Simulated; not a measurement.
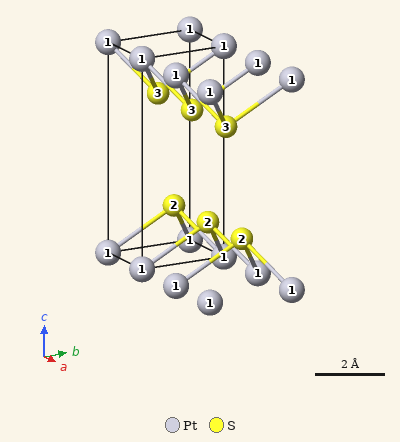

Figure 1. The structure (ball-and-stick view of the cell of the calculation, repeated 3 × 1 × 1, seen slightly off an axis; atoms are numbered from 1 in the order of the input). Near neighbours in the crystal (not all of them lie inside the picture): Pt has 6 S at 2.38 Å; S has 3 Pt at 2.38 Å.

**Single-point calculation of PtS$_{2}$**

The run: single-point calculation of PtS$_{2}$ (P-3m1, 3 atoms in the cell). Method and program: DFT, PBE, plane waves, PAW, no spin polarisation.

The structure derives from an entry of the Crystallography Open Database. Figures and captions count atoms from 1; the log counts them from 0 in places.

## Input
```yaml
crystal:
  lattice:
    - [3.4514, 0.0, 0.0]
    - [-1.7257, 2.9890000786, 0.0]
    - [0.0, 0.0, 6.1718]
  atoms:
    - { symbol: Pt, position: [0.0, 0.0, 0.0] }
    - { symbol: S, position: [0.3333333333, 0.6666666667, 0.2103849897] }
    - { symbol: S, position: [0.6666666667, 0.3333333333, 0.7896150103] }
basis:
  ecutwfc: 420
kpoints:
  mp_grid: { grid: [9, 9, 4], shift: [0.5, 0.5, 0.5] }
hamiltonian:
  xc: pbe
  pseudopotentials: { kind: paw }
scf:
  occupations: { method: gaussian, width: 0.05 }
  mixing: { preconditioner: resta }
output:
  forces: true
  eigenvalues: true
  stress: true
```

Run on 1 thread of Arm Neoverse N1, 98 GiB of memory available, shared host.

Launch command:
```bash
dft run input.yaml --threads 1 --pin off --max-ram 2048MiB --backend cpu --events-out ev --progress --plain --runs-dir out
```

## Output
```
Warning: crystal.symmetry: narrowed to the stabiliser of the k-point mesh — unitary ops 12 → 4; excluded 8 operations that carry a point of the 9×9×4 mesh (shift [0.5, 0.5, 0.5]) off the mesh (the run samples exactly the mesh kpoints.mp_grid names, as under crystal.symmetry.detect: false, and its converged state has the mesh's symmetry, not the crystal's; ε∞, the Born charges and the force constants of a linear response (`dielectric:` by the response, `phonons.method: dfpt`) are averaged over those of the crystal's operations that the state keeps within a tolerance, where `mesh_tensors`, `unaveraged_element` or `gamma_mean_max_change_ev_ang2` stands beside them; a row that `dielectric.field_direction` solves alone is averaged likewise, with nothing beside; a Γ-centred mesh of equal divisions is mapped onto itself by every operation and keeps the whole group, as does a half-shifted one under kpoints.further_shifts: images)
Engine: dft, aarch64-unknown-linux-gnu
Pseudopotentials: kind: paw
Pseudopotential: Pt, paw, valence charge 18, recommended cutoff 420 eV (normal), Pt.paw
Pseudopotential: S, paw, valence charge 6, recommended cutoff 420 eV (normal), S.paw
Functional definition: PBE
  parameter kappa = 0.804
  parameter beta = 0.06672455060314922
  exchange = pbe_x(kappa = kappa, mu = beta*pi^2/3)
  correlation = pbe_c(beta = beta)
Crystal: 3 atoms, lattice volume = 63.670 Å³
Basis set: ecut = 420 eV, 1269 PW (Γ), exchange–correlation on 48×48×90 points (8 copies of the dense FFT grid, shifted against one another)
Bands: 19, of which v1, the nominal top of the filled ones, is band 15 counted from 1 (14 counted from 0)
Symmetry: 4 space group operations
k-points: 90 of 324
Non-local potential: Pt, projectors of the file, l = 0: 3, l = 1: 2, l = 2: 2, l = 3: 1
Non-local potential: S, projectors of the file, l = 0: 2, l = 1: 2, l = 2: 2
PAW form: soft (Blöchl's): semilocal exchange-correlation on the pseudo side does not see the compensation charge
PAW one-centre angular grid: Pt, 590 points (default); XC on 64 Gauss nodes
PAW one-centre angular grid: S, 110 points (default); XC on 64 Gauss nodes
Initial density: superposition of atomic densities (neutral atoms: chi_scale 0, normalization atom), corrected by the library's trained network
Initial wavefunctions: pseudopotential atomic-orbital guess
Functional: x = pbe(κ = 0.804, μ = 0.2195149727645171), c = pbe(β = 0.06672455060314922)
SCF iter   1: F=—  HF=-14328.156111 eV  |F-HF|=—  |Δ(HF+E_count)|=         —  Δρ=2.38e-3  dr2=3.70e-3  ethr=1.77e-3  ⟨swp⟩=6.0  Hψ=9089  notcnv=0
preconditioner: resta → Resta (q_TF=auto, 2.407 Å⁻¹)  ε∞=6.2, the Penn estimate 6.158005861795631  [insulator: Δε(μ)=1.454 eV  Ē_g=9.611 eV  σ=0.050 eV  W_gap=1.00  ℏωp=21.8 eV]
SCF iter   2: F=—  HF=-14328.156815 eV  |F-HF|=—  |Δ(HF+E_count)|=   7.04e-4  Δρ=1.43e-3  dr2=1.13e-3  ethr=1.23e-5  ⟨swp⟩=2.2  Hψ=3482  notcnv=0
SCF iter   3: F=—  HF=-14328.156994 eV  |F-HF|=—  |Δ(HF+E_count)|=   1.79e-4  Δρ=4.80e-4  dr2=2.99e-4  ethr=3.77e-6  ⟨swp⟩=2.1  Hψ=2474  notcnv=0
SCF iter   4: F=—  HF=-14328.156986 eV  |F-HF|=—  |Δ(HF+E_count)|=   8.18e-6  Δρ=1.79e-4  dr2=1.88e-5  ethr=9.97e-7  ⟨swp⟩=2.0  Hψ=2227  notcnv=0
SCF iter   5: F=—  HF=-14328.156875 eV  |F-HF|=—  |Δ(HF+E_count)|=   1.11e-4  Δρ=5.95e-5  dr2=8.26e-6  ethr=6.27e-8  ⟨swp⟩=2.0  Hψ=2586  notcnv=0
SCF iter   6: F=—  HF=-14328.156876 eV  |F-HF|=—  |Δ(HF+E_count)|=   1.26e-6  Δρ=2.75e-5  dr2=1.07e-6  ethr=2.75e-8  ⟨swp⟩=2.2  Hψ=2264  notcnv=0
SCF iter   7: F=-14328.156877 eV  HF=-14328.156877 eV  |F-HF|=2.67e-8  |Δ(HF+E_count)|=   2.89e-7  Δρ=3.95e-6  dr2=1.40e-8  ethr=3.33e-10  ⟨swp⟩=4.3  Hψ=7886  notcnv=0
SCF 1 converged in 7 iterations: F = -14328.156877 eV  dr2 = 1.40e-8
  greatest PAW one-centre occupation: 1.000 electrons in one spin orbital (limit 2), on the Pt atom at site 0 (counted from 0), in its partial waves of l = 0
SCF converged after 7 iterations
Free energy (F): -14328.156877 eV
Harris-Foulkes:  -14328.156877 eV  (|F-HF|=2.67e-8)
Internal energy: -14328.156877 eV  (E = F + TS)
E sigma→0 (E₀):  -14328.156877 eV
Fermi energy:    8.802216 eV
--- Per-component energies (eV) ---
  E_band       = -384.088424
  E_kinetic    = 851.559289
  E_local      = -3942.581665  (includes V_loc(G=0)·N_el)
  E_nonlocal   = 255.307649
  E_hartree    = 1613.820625
  E_xc         = -456.355879
  E_vxc        = -478.194701  (∫ρ·V_xc dr)
  E_paw        = -10654.002541  (= ΣΔE_a)
  E_vpaw       = -297.818616  (= ΣTr[D̂ρ^β])
  E_aug_tail   = 0.000193  (compensation charges beyond the density's cutoff)
  E_ewald      = -1995.904548
  E_smearing   = -0.000000  (= −TS)
  E_closure    = 0.000000  (closes the sum)
  Σ components = -14328.156877   (vs F -14328.156877, Δ=0.00e0)
--- Forces (eV/Å), atoms counted from 1 ---
  atom   1  Pt     0.00000000     0.00000000     0.00000000
  atom   2  S     -0.00000372     0.00000215    -0.00221028
  atom   3  S      0.00000372    -0.00000215     0.00221028
  max |Σ_I F_I| component: 0.00e0 eV/Å
--- Stress (GPa, compression-positive) ---
        7.077539       0.000533       0.000390
        0.000533       7.078154      -0.000225
        0.000390      -0.000225       0.408492
  P = ⅓ Tr σ = 4.8547 GPa (48.547 kbar)
--- Band table (eV; the first three rows and the last of 90) ---
  k-point 0: bands = ["-90.7237", "-44.9279", "-44.9226", "-44.9206", "-6.2559", "-4.2198", "2.2108", "2.3372", "2.4067", "4.7251", "4.7732", "6.3187", "7.4228", "7.8126", "7.8532", "10.5905", "10.9242", "14.2642", "14.7203"]
  k-point 1: bands = ["-90.7237", "-44.9279", "-44.9226", "-44.9206", "-6.2138", "-4.3136", "2.2857", "2.4028", "2.5092", "4.7221", "4.7706", "6.4200", "6.7946", "7.7995", "7.9829", "10.6012", "10.9681", "14.5320", "15.4136"]
  k-point 2: bands = ["-90.7235", "-44.9303", "-44.9268", "-44.9227", "-5.8631", "-4.2631", "2.2734", "2.5736", "2.6963", "4.0629", "4.5653", "5.8246", "7.4349", "7.7393", "7.9529", "9.8717", "10.5743", "15.0167", "15.3473"]
  k-point 89: bands = ["-90.7230", "-44.9503", "-44.9277", "-44.9241", "-4.7129", "-4.1861", "1.2424", "2.7511", "3.5037", "3.7477", "5.5488", "5.7802", "6.0923", "6.2325", "6.4173", "10.8192", "10.9931", "13.1519", "14.3214"]
```

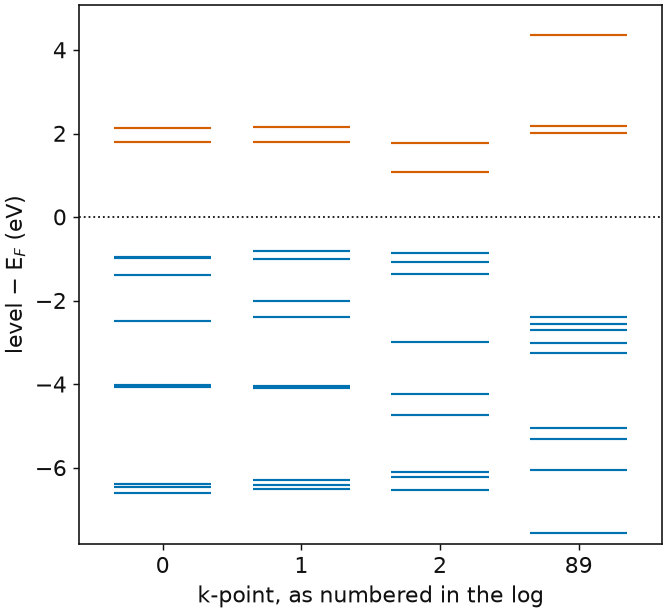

Figure 2. Kohn–Sham levels near the Fermi level (dotted) at the few k-points that the log prints; levels within 0.02 eV of each other stand side by side. Among these points the highest filled and lowest empty levels are 1.89 eV apart; the gap on the full mesh, 1.45 eV, has an edge at a point that isn't printed.

## Summary

- outcome: converged
- space group (tolerance 0.01 Å): P-3m1 (164)
- electrons treated: 30
- free energy: −14328.1569 eV
- Fermi energy: 8.802 eV
- gap on the k-point mesh: 1.45 eV
- pressure: 4.85 GPa
- largest force (length of the vector): 0.002 eV/Å
- wall time: 9.6 s
- peak memory: 0.36 GiB

Settings chosen away from the usual ones: scf.mixing.preconditioner set to resta; kpoints.mp_grid.shift set to [0.5, 0.5, 0.5]. Warnings of the run: the k-point mesh lowers the symmetry that the run can use. Spin–orbit coupling is left out, which matters for Pt.
